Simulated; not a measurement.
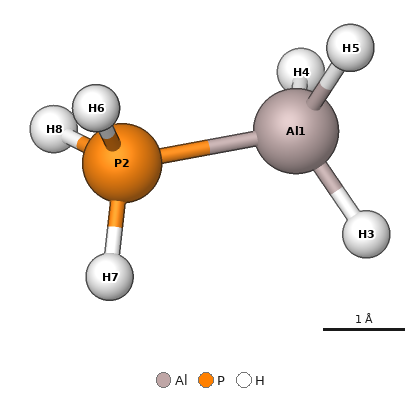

Figure 1. The structure as given in the input (ball-and-stick view, seen at a tilt; atoms are numbered from 1 in the order of the input). Sticks mark near contacts.

# Geometry relaxation, with input and output: AlPH6 (part 1 of 2)

- system: AlPH6
- method: RKS PBE-D4/def2-SVP

The geometry: force-field start. Figures and captions count atoms from 1; the log counts them from 0 in places.

## The input
```yaml
crystal:
  periodic: [false, false, false]
  atoms:
    - {symbol: Al, position_ang: [-0.333500, 0.089800, -1.037600]}
    - {symbol: P, position_ang: [0.378700, -0.155900, 1.085600]}
    - {symbol: H, position_ang: [0.407700, -0.809100, -2.053200]}
    - {symbol: H, position_ang: [-1.857900, -0.233500, -1.117500]}
    - {symbol: H, position_ang: [-0.184700, 1.652400, -1.499600]}
    - {symbol: H, position_ang: [0.867200, 1.089100, 1.577800]}
    - {symbol: H, position_ang: [1.447100, -1.102000, 1.091700]}
    - {symbol: H, position_ang: [-0.632500, -0.587900, 1.896900]}
basis:
  gaussian: {orbitals: def2-SVP}
hamiltonian: {xc: pbe, dispersion: d4}
relax: {f_tol: 0.03, max_steps: 200}
```

Command:
```bash
dft run in.yaml --threads 4 --pin off --events-out ev --progress --plain --max-ram 10444MiB
```

## What the program printed
```
Functional definition: PBE
  name "PBE"
  cite "Perdew, Burke & Ernzerhof, Phys. Rev. Lett. 77, 3865 (1996) doi:10.1103/PhysRevLett.77.3865"
  parent pbe
  parameter kappa = 0.804
  parameter beta = 0.06672455060314922
  exchange = pbe_x(kappa = kappa, mu = beta*pi^2/3)
  correlation = pbe_c(beta = beta)
748 factors; their error is unknown
mean field evaluation 1: about -15966.2775 eV, gradient 1.8e1 eV
mean field evaluation 2: about -15965.8736 eV, gradient 1.9e1 eV
mean field evaluation 4: about -15968.0899 eV, gradient 1.4e0 eV
mean field evaluation 8: about -15968.0737 eV, gradient 7.9e-2 eV
mean field -15968.07371176 eV, -586.8158853580 hartree, gradient 2.8e-5 eV, S^2 0.000000; 0 other end points of the search recorded, 0 dependent functions left out
the calculation of the forces begins
reference -15968.07375253 eV, -586.8158868564 hartree; 17, 17 occupied and 49, 49 virtual orbitals, 748 factors
relax step   1: F+E_penalty+E_count = -15968.20759134 eV  Δ(F+E_penalty+E_count) = +0.000e0 eV  max|allowed force component| = 2.672e0 eV/Å  Δτ_max = 0.0000 Å  (22 SCF iters, accepted)
these checks for a lower state are left out or cut short: starts, cluster_reference, orbital_swaps, neighbouring_geometries, increment
748 factors; their error is unknown
mean field evaluation 16: about -15968.7114 eV, gradient 7.7e0 eV
mean field -15968.79766194 eV, -586.8424900364 hartree, gradient 2.0e-5 eV, S^2 0.000000; 0 other end points of the search recorded, 0 dependent functions left out
[... from here on the field's lines of each further geometry are left out, up to the last ...]
relax step   2: F+E_penalty+E_count = -15968.92969563 eV  Δ(F+E_penalty+E_count) = -7.221e-1 eV  max|allowed force component| = 1.383e0 eV/Å  Δτ_max = 0.1949 Å  (23 SCF iters, accepted)
relax step   3: F+E_penalty+E_count = -15969.09400875 eV  Δ(F+E_penalty+E_count) = -1.643e-1 eV  max|allowed force component| = 3.411e-1 eV/Å  Δτ_max = 0.2000 Å  (25 SCF iters, accepted)
relax step   4: F+E_penalty+E_count = -15969.10265141 eV  Δ(F+E_penalty+E_count) = -8.643e-3 eV  max|allowed force component| = 1.338e-2 eV/Å  Δτ_max = 0.0315 Å  (23 SCF iters, accepted)
relax step   5: F+E_penalty+E_count = -15969.10269852 eV  Δ(F+E_penalty+E_count) = -4.711e-5 eV  max|allowed force component| = 4.275e-3 eV/Å  Δτ_max = 0.0043 Å  (18 SCF iters, accepted)
relax step   6: F+E_penalty+E_count = -15969.10270981 eV  Δ(F+E_penalty+E_count) = -1.129e-5 eV  max|allowed force component| = 1.405e-3 eV/Å  Δτ_max = 0.0014 Å  (16 SCF iters, accepted)
relax step   7: F+E_penalty+E_count = -15969.10272526 eV  Δ(F+E_penalty+E_count) = -1.545e-5 eV  max|allowed force component| = 1.557e-3 eV/Å  Δτ_max = 0.0030 Å  (16 SCF iters, accepted)
relax step   8: F+E_penalty+E_count = -15969.10276066 eV  Δ(F+E_penalty+E_count) = -3.540e-5 eV  max|allowed force component| = 3.717e-3 eV/Å  Δτ_max = 0.0087 Å  (18 SCF iters, accepted)
relax step   9: F+E_penalty+E_count = -15969.10287629 eV  Δ(F+E_penalty+E_count) = -1.156e-4 eV  max|allowed force component| = 1.101e-2 eV/Å  Δτ_max = 0.0301 Å  (22 SCF iters, accepted)
relax step  10: F+E_penalty+E_count = -15969.10161612 eV  Δ(F+E_penalty+E_count) = +1.260e-3 eV  max|allowed force component| = 1.477e-1 eV/Å  Δτ_max = 0.1181 Å  (23 SCF iters, rejected (line search))
relax step  11: F+E_penalty+E_count = -15969.10324518 eV  Δ(F+E_penalty+E_count) = -3.689e-4 eV  max|allowed force component| = 5.315e-2 eV/Å  Δτ_max = 0.0565 Å  (22 SCF iters, accepted)
relax step  12: F+E_penalty+E_count = -15969.10369033 eV  Δ(F+E_penalty+E_count) = -4.451e-4 eV  max|allowed force component| = 1.219e-1 eV/Å  Δτ_max = 0.0517 Å  (22 SCF iters, accepted)
relax step  13: F+E_penalty+E_count = -15969.10541264 eV  Δ(F+E_penalty+E_count) = -1.722e-3 eV  max|allowed force component| = 1.649e-1 eV/Å  Δτ_max = 0.0429 Å  (23 SCF iters, accepted)
relax step  14: F+E_penalty+E_count = -15969.09903128 eV  Δ(F+E_penalty+E_count) = +6.381e-3 eV  max|allowed force component| = 5.306e-1 eV/Å  Δτ_max = 0.1952 Å  (23 SCF iters, rejected (line search))
relax step  15: F+E_penalty+E_count = -15969.11341008 eV  Δ(F+E_penalty+E_count) = -7.997e-3 eV  max|allowed force component| = 3.377e-2 eV/Å  Δτ_max = 0.0974 Å  (22 SCF iters, accepted)
relax step  16: F+E_penalty+E_count = -15969.12045474 eV  Δ(F+E_penalty+E_count) = -7.045e-3 eV  max|allowed force component| = 8.849e-2 eV/Å  Δτ_max = 0.0979 Å  (22 SCF iters, accepted)
relax step  17: F+E_penalty+E_count = -15969.12788744 eV  Δ(F+E_penalty+E_count) = -7.433e-3 eV  max|allowed force component| = 2.854e-1 eV/Å  Δτ_max = 0.1463 Å  (23 SCF iters, accepted)
relax step  18: F+E_penalty+E_count = -15969.13444488 eV  Δ(F+E_penalty+E_count) = -6.557e-3 eV  max|allowed force component| = 2.179e-1 eV/Å  Δτ_max = 0.0560 Å  (22 SCF iters, accepted)
relax step  19: F+E_penalty+E_count = -15969.14087629 eV  Δ(F+E_penalty+E_count) = -6.431e-3 eV  max|allowed force component| = 1.732e-1 eV/Å  Δτ_max = 0.1560 Å  (23 SCF iters, accepted)
relax step  20: F+E_penalty+E_count = -15969.14278667 eV  Δ(F+E_penalty+E_count) = -1.910e-3 eV  max|allowed force component| = 1.392e-1 eV/Å  Δτ_max = 0.1000 Å  (22 SCF iters, accepted)
the calculation of the forces begins
reference -15969.01878556 eV, -586.8506161796 hartree; 17, 17 occupied and 49, 49 virtual orbitals, 748 factors
relax step  21: F+E_penalty+E_count = -15969.14752691 eV  Δ(F+E_penalty+E_count) = -4.740e-3 eV  max|allowed force component| = 7.560e-3 eV/Å  Δτ_max = 0.0239 Å  (24 SCF iters, accepted)
748 factors; their error is unknown
mean field evaluation 160: about -15969.0187 eV, gradient 1.4e-4 eV
```

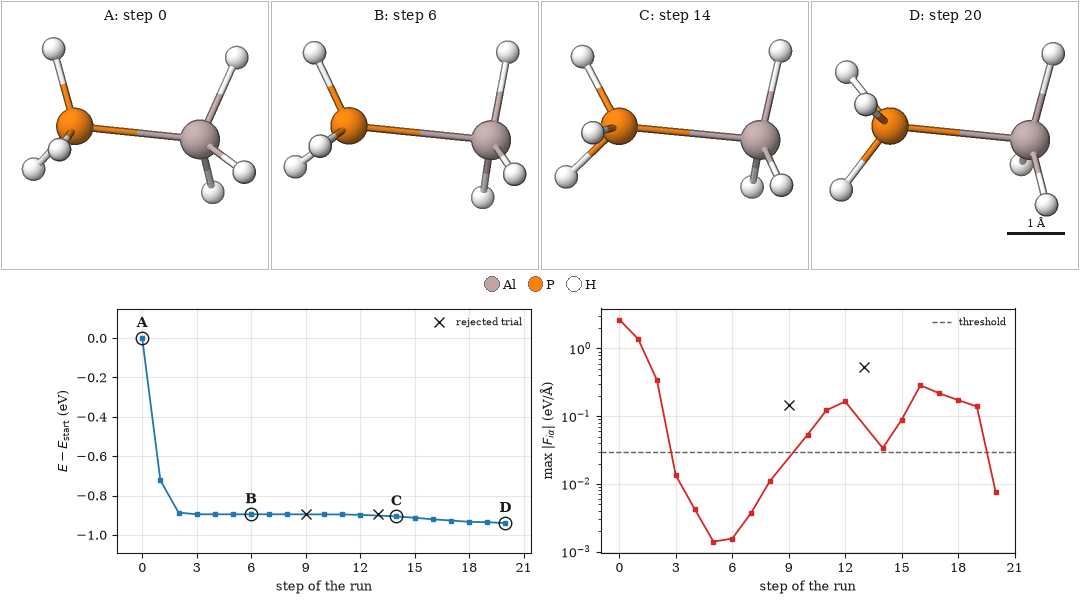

Figure 2. Frames of the relaxation (ball-and-stick view, seen at a tilt) above the curves, on which the letters mark them (the first geometry is step 0 here and step 1 in the log).

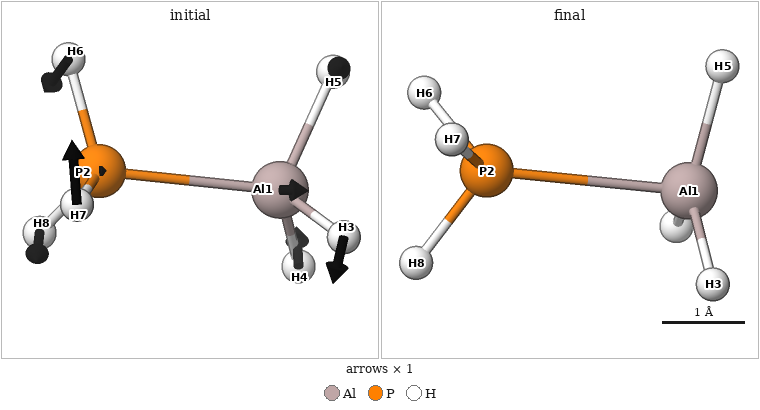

Figure 3. Before (left) and after (right) the relaxation, at one scale (ball-and-stick view, seen at a tilt). The black arrows give the displacements, at true length. After 20 geometry steps the energy has fallen by 0.940 eV. The largest force component goes from 2.7 to 0.0076 eV/Å. The line search rejected the trial steps at points 9, 13 (counted from 0) and went back. The largest moves after the best rigid fit, 0.80 Å, are those of H7 and H8. By element the largest moves are H 0.80 Å, Al 0.37 Å, P 0.09 Å. Among the contacts that change: Al1–P2 2.253 → 2.531 Å, Al1–H3 1.546 → 1.612 Å, P2–H8 1.367 → 1.430 Å, Al1–H4 1.560 → 1.612 Å. Among the angles that change: P2–Al1–H3 113.8° → 96.7°, P2–Al1–H4 109.5° → 96.6°, H4–Al1–H5 105.8° → 118.7°. (Atoms are counted from 1 in the order of the input.)

```
mean field -15969.01874599 eV, -586.8506147253 hartree, gradient 1.9e-5 eV, S^2 0.000000; 1 other end points of the search recorded, 0 dependent functions left out
the calculation of the forces begins
reference -15969.01878556 eV, -586.8506161796 hartree; 17, 17 occupied and 49, 49 virtual orbitals, 748 factors
Total energy: -15969.14756648 eV, -586.8553487911 hartree
Atom 0 at    -0.477449     0.168741    -1.369850 Å, force    -0.001548     0.000758    -0.004779 eV/Å
Atom 1 at     0.371696    -0.137254     0.994933 Å, force    -0.001690     0.000985     0.000771 eV/Å
Atom 2 at     0.031496    -1.252000    -1.936263 Å, force    -0.002010     0.006076     0.004561 eV/Å
Atom 3 at    -2.034137     0.336868    -0.986490 Å, force     0.007560    -0.001267     0.000459 eV/Å
Atom 4 at     0.383177     1.489650    -1.705900 Å, force    -0.002226    -0.006442     0.003114 eV/Å
Atom 5 at     0.169174     0.907436     1.949959 Å, force    -0.001109     0.001201    -0.000491 eV/Å
Atom 6 at     1.768810    -0.344721     1.217224 Å, force     0.001986     0.000287    -0.002178 eV/Å
Atom 7 at    -0.120667    -1.225820     1.780486 Å, force    -0.000963    -0.001598    -0.001458 eV/Å
Dipole moment:     0.301663    -0.108833     0.840033 e Å
```

## Trajectory as extended XYZ (Å, eV, eV/Å), 21 frames, from step=1 to step=21
```
8
Properties=species:S:1:pos:R:3:forces:R:3 step=1 energy=-15968.20759
Al   -0.3335    0.0898   -1.0376   -1.0207   1.3657  -2.6716
P     0.3787   -0.1559    1.0856    1.2559   0.4151  -0.5185
H     0.4077   -0.8091   -2.0532    0.8442  -0.7840  -0.2175
H    -1.8579   -0.2335   -1.1175   -0.8183  -0.3254   0.4859
H    -0.1847    1.6524   -1.4996    0.2617   0.0029   0.4754
H     0.8672    1.0891    1.5778    0.1141  -0.3121   0.4957
H     1.4471   -1.1020    1.0917   -0.0203   0.1047   0.6675
H    -0.6325   -0.5879    1.8969   -0.6165  -0.4668   1.2831
8
Properties=species:S:1:pos:R:3:forces:R:3 step=2 energy=-15968.92970
Al   -0.4072    0.1366   -1.2118   -0.5416   0.4631  -1.3825
P     0.3605   -0.1423    1.0040    0.6122   0.0727   0.1677
H     0.4903   -0.8788   -2.0647    0.1993  -0.1342   0.0845
H    -1.9528   -0.2699   -1.0697   -0.1120  -0.0701   0.1724
H    -0.1423    1.7227   -1.4625    0.0714  -0.1259   0.1675
H     0.8831    1.0386    1.6264   -0.0062  -0.2395   0.1416
H     1.4414   -1.0734    1.1694   -0.1435   0.1564   0.2416
H    -0.5808   -0.5906    1.9530   -0.0797  -0.1225   0.4073
8
Properties=species:S:1:pos:R:3:forces:R:3 step=3 energy=-15969.09401
Al   -0.4956    0.1729   -1.3875    0.0989  -0.0131   0.0792
P     0.4073   -0.1498    1.0254   -0.1612   0.0717  -0.3411
H     0.4999   -0.8874   -2.0703    0.0175  -0.0268  -0.0534
H    -2.0193   -0.2620   -1.1198   -0.0271  -0.0167   0.0404
H    -0.1546    1.7403   -1.5043    0.0083   0.0261  -0.0029
H     0.9143    0.9951    1.7109    0.0255  -0.0253   0.0888
H     1.4716   -1.0647    1.2911    0.0015   0.0059   0.0513
H    -0.5315   -0.6015    1.9987    0.0365  -0.0218   0.1377
8
Properties=species:S:1:pos:R:3:forces:R:3 step=4 energy=-15969.10265
Al   -0.4827    0.1701   -1.3849   -0.0065   0.0029  -0.0134
P     0.3800   -0.1403    1.0132   -0.0055   0.0012  -0.0024
H     0.5036   -0.8891   -2.0908    0.0035  -0.0029   0.0059
H    -2.0064   -0.2674   -1.1005    0.0025  -0.0006   0.0060
H    -0.1440    1.7396   -1.5097    0.0032   0.0002   0.0045
H     0.9080    0.9850    1.7202    0.0001  -0.0023   0.0007
H     1.4511   -1.0523    1.2706   -0.0015   0.0025  -0.0010
H    -0.5174   -0.6027    2.0261    0.0041  -0.0010  -0.0003
8
Properties=species:S:1:pos:R:3:forces:R:3 step=5 energy=-15969.10270
Al   -0.4833    0.1706   -1.3867   -0.0003  -0.0015   0.0031
P     0.3784   -0.1398    1.0112   -0.0010   0.0006   0.0043
H     0.5052   -0.8904   -2.0870   -0.0013   0.0003  -0.0004
H    -2.0058   -0.2676   -1.0970    0.0005   0.0014  -0.0030
H    -0.1422    1.7399   -1.5078    0.0000  -0.0002  -0.0027
H     0.9068    0.9849    1.7189   -0.0001  -0.0008   0.0008
H     1.4501   -1.0513    1.2674    0.0004   0.0010  -0.0012
H    -0.5171   -0.6035    2.0251    0.0018  -0.0009  -0.0009
```

Timing: the run behind this (8 atoms in its input) took 10 s on 4 threads of Arm Neoverse V1. The host was shared, and the program was a development build.
